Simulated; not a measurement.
# In₃₂Sb₃₁: single-point calculation (part 1 of 2)

In₃₂Sb₃₁ (defect cell, 63 atoms in the cell), computed with DFT PBE, scalar-relativistic, plane waves, PAW, spin-polarised.

The structure derives from a Materials Project entry.

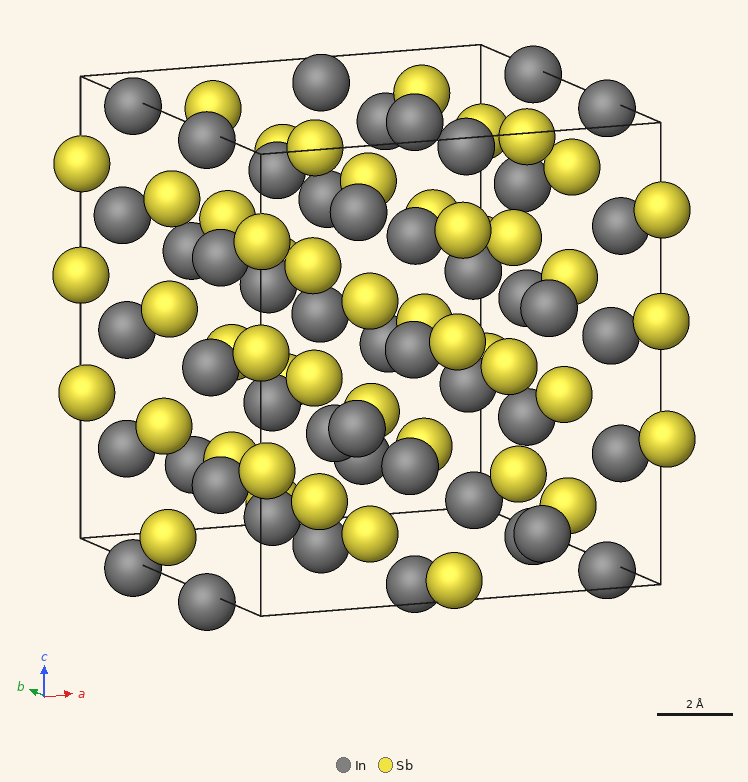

Fig. 1: The input geometry (spheres-only view of the cell of the calculation, seen slightly off an axis). An atom can appear more than once, as a periodic image.

**Input file**
```yaml
crystal:
  lattice:
    - [11.706156, 0.0, 0.0]
    - [0.0, 12.317744, 0.0]
    - [0.0, 0.0, 12.643168]
  atoms:
    - { symbol: In, position: [-0.0075768579, 0.2817761995, -0.0163861719] }
    - { symbol: In, position: [0.270289409, -0.0274308155, 0.144806075] }
    - { symbol: In, position: [0.4985165571, 0.2525229697, -0.0074306195] }
    - { symbol: In, position: [0.7122121159, 0.0193726957, 0.1259629887] }
    - { symbol: In, position: [0.0014607196, 0.7117481365, -0.0159730763] }
    - { symbol: In, position: [0.0028629774, 0.2292283021, 0.244873958] }
    - { symbol: In, position: [0.2470241463, 0.482995608, 0.1159636941] }
    - { symbol: In, position: [0.4917362016, 0.7565735236, -0.0063181094] }
    - { symbol: In, position: [0.2562815398, 0.0348027311, 0.3825192058] }
    - { symbol: In, position: [0.4958997353, 0.2722257647, 0.2444748494] }
    - { symbol: In, position: [0.7411621594, 0.4620669375, 0.1220995453] }
    - { symbol: In, position: [0.7563188239, -0.0298511091, 0.3742456384] }
    - { symbol: In, position: [0.0087514281, 0.7627897982, 0.2333736565] }
    - { symbol: In, position: [6.12033e-05, 0.2761497149, 0.49176423] }
    - { symbol: In, position: [0.249360932, 0.4897907924, 0.3627000121] }
    - { symbol: In, position: [0.5161177576, 0.7351285152, 0.2364248856] }
    - { symbol: In, position: [0.2531616525, -0.0536489146, 0.6135549768] }
    - { symbol: In, position: [0.5002496858, 0.26227201, 0.4983212335] }
    - { symbol: In, position: [0.753103776, 0.5194413699, 0.3637638999] }
    - { symbol: In, position: [0.7459800506, 0.0562132533, 0.6059297884] }
    - { symbol: In, position: [0.0044806333, 0.7517475418, 0.4925127951] }
    - { symbol: In, position: [0.007848587, 0.2389985527, 0.7352051267] }
    - { symbol: In, position: [0.2515356547, 0.514826809, 0.6139526379] }
    - { symbol: In, position: [0.4952070958, 0.769134903, 0.4908912843] }
    - { symbol: In, position: [0.2542418558, 0.0214047764, 0.8532301399] }
    - { symbol: In, position: [0.5003885543, 0.2521667007, 0.746317765] }
    - { symbol: In, position: [0.7480017607, 0.4808690846, 0.6149661163] }
    - { symbol: In, position: [0.7529787997, -0.020361077, 0.8542427095] }
    - { symbol: In, position: [-0.0051395298, 0.7555080965, 0.7406926468] }
    - { symbol: In, position: [0.2487780629, 0.4604691728, 0.8705299766] }
    - { symbol: In, position: [0.5026556157, 0.7470418385, 0.7423559324] }
    - { symbol: In, position: [0.7489066891, 0.5223668296, 0.8771441307] }
    - { symbol: Sb, position: [0.4879204626, 0.0098572361, 0.0421163881] }
    - { symbol: Sb, position: [-0.0089371068, 0.4946078957, 0.0875849165] }
    - { symbol: Sb, position: [0.0119751168, -0.0082689455, 0.3152383349] }
    - { symbol: Sb, position: [0.2498482943, 0.2286938882, 0.192142502] }
    - { symbol: Sb, position: [0.4971514056, 0.4974333235, 0.0598001827] }
    - { symbol: Sb, position: [0.4968915754, -0.0323630284, 0.3104793018] }
    - { symbol: Sb, position: [0.750015533, 0.2358387005, 0.2162634307] }
    - { symbol: Sb, position: [-0.0002421643, 0.5361610194, 0.3208596125] }
    - { symbol: Sb, position: [0.2553317632, 0.7278400171, 0.1978167951] }
    - { symbol: Sb, position: [0.0020018111, 0.0023852376, 0.5689288194] }
    - { symbol: Sb, position: [0.2526616609, 0.2640256425, 0.4534048124] }
    - { symbol: Sb, position: [0.5050783955, 0.5073006881, 0.3231378446] }
    - { symbol: Sb, position: [0.7657978453, 0.7937257355, 0.1815689532] }
    - { symbol: Sb, position: [0.4965052463, 0.0105226392, 0.5578516359] }
    - { symbol: Sb, position: [0.7472913903, 0.2806173701, 0.4416457841] }
    - { symbol: Sb, position: [0.0007572235, 0.5083662487, 0.5789378644] }
    - { symbol: Sb, position: [0.254243278, 0.7253031881, 0.4310480878] }
    - { symbol: Sb, position: [0.0009407612, -0.0050586557, 0.8114789346] }
    - { symbol: Sb, position: [0.2572278333, 0.2818392929, 0.6934263779] }
    - { symbol: Sb, position: [0.5001722056, 0.5043924269, 0.5627397582] }
    - { symbol: Sb, position: [0.7432986969, 0.7408499009, 0.4608365277] }
    - { symbol: Sb, position: [0.5041753121, -0.0028920268, 0.8013310769] }
    - { symbol: Sb, position: [0.7521708887, 0.2669943331, 0.7228779919] }
    - { symbol: Sb, position: [-0.0015230816, 0.4898034713, 0.8210424126] }
    - { symbol: Sb, position: [0.2469639393, 0.7316205969, 0.7202741106] }
    - { symbol: Sb, position: [0.2394518395, 0.2309999177, 0.9585267402] }
    - { symbol: Sb, position: [0.4972995723, 0.5066932895, 0.8225638685] }
    - { symbol: Sb, position: [0.7493121115, 0.7093061305, 0.6915016244] }
    - { symbol: Sb, position: [0.755262447, 0.1997685352, 0.9523402142] }
    - { symbol: Sb, position: [0.2418184687, 0.8013044818, 0.947015719] }
    - { symbol: Sb, position: [0.7459279039, 0.7626042374, 0.952620145] }
magnetization:
  spin_polarized: true
basis:
  ecutwfc: 420
  fft_grid_basis: typed
kpoints:
  mp_grid: { grid: [1, 1, 1] }
hamiltonian:
  xc: pbe
  pseudopotentials: { kind: paw }
scf:
  occupations: { method: gaussian, width: 0.05 }
  n_extra_bands: 23
output:
  forces: true
  stress: false
  eigenvalues: true
  bader: false
  write_density: false
  volumetric_format: npy
  populations: true
  band_densities:
    - { e_range: [-0.25, 0.25] }
    - { e_range: [-1.2, 0.0] }
    - { e_range: [0.0, 1.2] }
    - { e_range: [0.28, 1.28] }
    - { e_range: [-3.69, -3.08] }
  dos:
    e_range: [-30, 8]
    de: 0.02
    method: { smearing: { sigma: 0.03, scheme: gaussian } }
    projected: { site_lists: { In: [In], Sb: [Sb] } }
checkpoint:
  read: start.run
  write: ck
  compress: false
  write_wavefunctions: false
  write_every: 100000
```

Command:
```bash
dft run input.yaml --threads 8 --pin off --max-ram 16384MiB --backend cpu --events-out ev --progress --plain --runs-dir out
```

**The program's output**
```
Warning: checkpoint.read: spin seed differs: saved cb49f3053e68…, current 4c33a39904eb…; the loaded state replaces the seed-built initial guess (but the starting_ns of a DFT+U solve that opens without the state's occupation matrices), so the run may converge into the producing seed's basin, or, where the symmetry group that follows from this deck's starting moments and starting_ns does not hold the saved magnetisation, lose that magnetisation at its first build. Where atoms have moved since the state was saved, this difference can also decide whether moments are moved with them. A self-consistent run of this deck without the state starts from its starting moments and, under a DFT+U term, its starting_ns
scf.n_extra_bands = 23 over 441 filled bands (N_el = 881.0): the run solves 464 bands
Engine: dft, aarch64-unknown-linux-gnu
Pseudopotentials: kind: paw
Pseudopotential: In, paw, valence charge 13, recommended cutoff 420 eV (normal), In.paw
Pseudopotential: Sb, paw, valence charge 15, recommended cutoff 420 eV (normal), Sb.paw
Functional definition: PBE
  parameter kappa = 0.804
  parameter beta = 0.06672455060314922
  exchange = pbe_x(kappa = kappa, mu = beta*pi^2/3)
  correlation = pbe_c(beta = beta)
Crystal: 63 atoms, lattice volume = 1823.062 Å³
Basis set: ecut = 420 eV, 35641 PW (Γ), exchange–correlation on 160×180×180 points (8 copies of the dense FFT grid, shifted against one another)
Bands: 464, of which v1, the nominal top of the filled ones, is band 441 counted from 1 (440 counted from 0)
Symmetry: 1 space group operations
Space group: P1 (ITA 1), of the structure as read, at distance tolerance 1.2e-4 Å
k-points: 1
Non-local potential: In, projectors of the file, l = 0: 2, l = 1: 2, l = 2: 2, l = 3: 2
Non-local potential: Sb, projectors of the file, l = 0: 2, l = 1: 2, l = 2: 2, l = 3: 2
PAW form: soft (Blöchl's): semilocal exchange-correlation on the pseudo side does not see the compensation charge
PAW one-centre angular grid: In, 590 points (default); XC on 64 Gauss nodes
PAW one-centre angular grid: Sb, 590 points (default); XC on 64 Gauss nodes
Initial density: read from a saved state, or passed on in memory by an earlier SCF of this step, an earlier step, the calling program or the single point that the run made first
Stability of the state it starts from, as read at its close in the collinear treatment: not read negative (Ritz values of 1 − χ₀K, real part plus size of imaginary part, from 0.98 to 1.0, by its mixing steps under no symmetry); its run was given moments
Initial wavefunctions: pseudopotential atomic-orbital guess
Functional: x = pbe(κ = 0.804, μ = 0.2195149727645171), c = pbe(β = 0.06672455060314922)
iter 1 solved again at ethr=4.10e-7 eV; its pass at ethr=3.10e-3 eV (dr2=3.62e-3 eV) is discarded
SCF iter   1: F=—  HF=-380148.694627 eV  |F-HF|=—  |Δ(HF+E_count)|=         —  Δρ=6.69e-7 (↑6.69e-7 ↓6.46e-7)  dr2=3.95e-8  dr2_m=3.80e-10  M=0.001 μB ∫|m|=0.002 μB  β_m=0.30  ethr=4.10e-7  ⟨swp⟩=3.0  Hψ=6318  notcnv=0
eigensolver tolerance schedule: the retry pair's looser diagonalisation over-reported the residual by 91613.19 of it (diagonalisation noise at an unbounded share of the residual, at the tolerance the schedule requests for it); recorded, not acted on — ethr = c·dr2/N_el stays at c = 1.0e-1
preconditioner: auto → Kerker (q_TF=auto, 2.417 Å⁻¹)  [metal: Δε(μ)=0.000 eV  Ē_g=11.082 eV  σ=0.050 eV  W_gap=0.00  n_scr=428 (ndim 8)  ℏωp=20.8 eV  f_vac=0.012  D(μ)=22.67/eV (n_scr^D=94)]
spin=Collinear: Kerker preconditioning applied to the charge; magnetization (m = ρ↑ − ρ↓) channel mixes plain (no charge-response kernel on spin).
SCF iter   2: F=—  HF=-380148.695493 eV  |F-HF|=—  |Δ(HF+E_count)|=   8.66e-4  Δρ=5.23e-7 (↑5.07e-7 ↓5.23e-7)  dr2=3.09e-8  dr2_m=3.43e-10  M=0.001 μB ∫|m|=0.001 μB  β_m=0.27  ethr=4.48e-12  ⟨swp⟩=9.0  Hψ=5107  notcnv=0
SCF iter   3: F=-380148.695493 eV  HF=-380148.695493 eV  |F-HF|=1.62e-8  |Δ(HF+E_count)|=   2.04e-9  Δρ=4.19e-7 (↑4.08e-7 ↓4.19e-7)  dr2=2.45e-8  dr2_m=3.23e-10  M=0.001 μB ∫|m|=0.001 μB  ethr=3.51e-12  ⟨swp⟩=1.0  Hψ=1864  notcnv=0
SCF 1 converged in 3 iterations: F = -380148.695493 eV  dr2 = 2.45e-8
  greatest PAW one-centre occupation: 0.996 electrons in one spin orbital (limit 2), on the Sb atom at site 32 (counted from 0), in its partial waves of l = 2
NSCF: frozen V_eff on 1 k-points
SCF converged after 3 iterations
Magnetization: 0.0012 μB (440.5006 up, 440.4994 down)
Absolute magnetization: 0.0015 μB (∫|ρ↑−ρ↓|, with the PAW one-centre terms)
Spin contamination: 0.0000 ħ² per cell (⟨S²⟩ above its minimum at these occupations)
Per-site moments (μB) at R_I (Å): [(4.416620514564687e-7, 1.2097610642419012), (4.100939761225057e-6, 1.1946121481933416), (2.044005274300455e-5, 1.2608261405006742), (4.6624575288575445e-6, 1.1690035093309765), (5.273957202161637e-6, 1.2294290122453202), (4.742811363797353e-7, 1.2239397867161017), (7.401374575903989e-6, 1.2449848342746412), (1.0905673741221394e-5, 1.2463560930710702), (4.100880964304375e-6, 1.2220870208171495), (4.587174956006533e-6, 1.23897901120332), (8.067503530159607e-6, 1.2312222285342767), (-5.788106878746594e-8, 1.2511253088876375), (1.1756232276872028e-6, 1.2140986653895427), (-3.002442146397183e-7, 1.2375856380703252), (-1.3373858015621672e-6, 1.2409420106109494), (3.198143945108675e-6, 1.2439519358521276), (4.034368729524026e-6, 1.225186610121961), (4.725708452877173e-7, 1.218316307184979), (1.7519931023385303e-7, 1.2148508943376986), (1.4249451780260832e-7, 1.2328518314253487), (-9.413488014081662e-7, 1.25513767926236), (1.7204461989839422e-6, 1.2429626167365617), (4.7397471282848305e-6, 1.225087741291414), (3.0745175581859253e-6, 1.2167106772963494), (2.7580914415039428e-6, 1.2003442838298413), (3.6726414053646667e-6, 1.215525051504942), (3.286431694662363e-6, 1.2239631606327148), (5.320161931997855e-6, 1.2167565225411525), (1.7484266809368975e-6, 1.228016141212749), (2.8009027331687216e-6, 1.2448558728276038), (5.37144367594977e-6, 1.2351967186748423), (3.429666656531438e-6, 1.2503966821962262), (4.8801294962785746e-5, 1.1690035093309765), (-6.26536644354118e-7, 1.2097610642419012), (-1.3009953813775975e-6, 1.2392404380080437), (4.66063055558567e-6, 1.2194679975598843), (4.17950179154493e-5, 1.2353922568478055), (-5.82627002204434e-6, 1.2463821320090052), (7.220618310874244e-6, 1.1973281781810163), (6.070914064153028e-6, 1.2148508943376986), (1.4996659308514147e-5, 1.2164523962801197), (5.385666977366098e-6, 1.265548966788566), (3.453927372918502e-6, 1.218316307184979), (-2.2747762582616564e-6, 1.2178228101469097), (1.010697225725862e-6, 1.2082792022074218), (2.147529854299922e-5, 1.2521890674258187), (3.504248649578043e-5, 1.1973281781810163), (3.0247491672089615e-5, 1.225087741291414), (4.9031990997652746e-5, 1.2164523962801197), (-2.183701216361365e-6, 1.2204293281875833), (1.1884998249039752e-5, 1.215525051504942), (3.951000602232621e-5, 1.2311057116562203), (3.4455252102725956e-6, 1.2139665276532765), (7.998804507917086e-6, 1.235894958345882), (1.8211565913557822e-5, 1.2239631606327148), (1.0339297064370502e-5, 1.2448558728276038), (1.2003609905007592e-5, 1.225186610121961), (-3.7597067393850033e-7, 1.2003442838298413), (1.3014959475361639e-5, 1.2381546649530843), (2.875702521084542e-5, 1.2139665276532765), (1.0815200342419446e-5, 1.2295164437380066), (5.08545531219665e-5, 1.2221018669515555), (4.283523838697943e-6, 1.2082792022074218)]
Free energy (F): -380148.695493 eV
Harris-Foulkes:  -380148.695493 eV  (|F-HF|=1.62e-8)
Internal energy: -380148.667154 eV  (E = F + TS)
E sigma→0 (E₀):  -380148.681323 eV
Entropy (-TS):   -0.028339 eV (-0.450 meV/atom)
Fermi energy:    9.415045 eV
--- Per-component energies (eV) ---
  E_band       = -6330.296160
  E_kinetic    = 14152.851964
  E_local      = -87563.337854  (includes V_loc(G=0)·N_el)
  E_nonlocal   = 22949.542880
  E_hartree    = 37619.247298
  E_xc         = -11196.925062
  E_vxc        = -6176.613837  (∫ρ·V_xc dr)
  E_paw        = -274727.415466  (= ΣΔE_a)
  E_vpaw       = -24931.218328  (= ΣTr[D̂ρ^β])
  E_aug_tail   = 0.000776  (compensation charges beyond the density's cutoff)
  E_ewald      = -81382.631691
  E_smearing   = -0.028339  (= −TS)
  E_closure    = 0.000000  (closes the sum)
  Σ components = -380148.695493   (vs F -380148.695493, Δ=0.00e0)
```

Run time: the run behind this (63 atoms in its input, 3 SCF iterations) needed 2.1 min on 8 threads of Arm Neoverse N1, with a peak memory of 7.5 GiB. The host was shared, and the program was a development build.
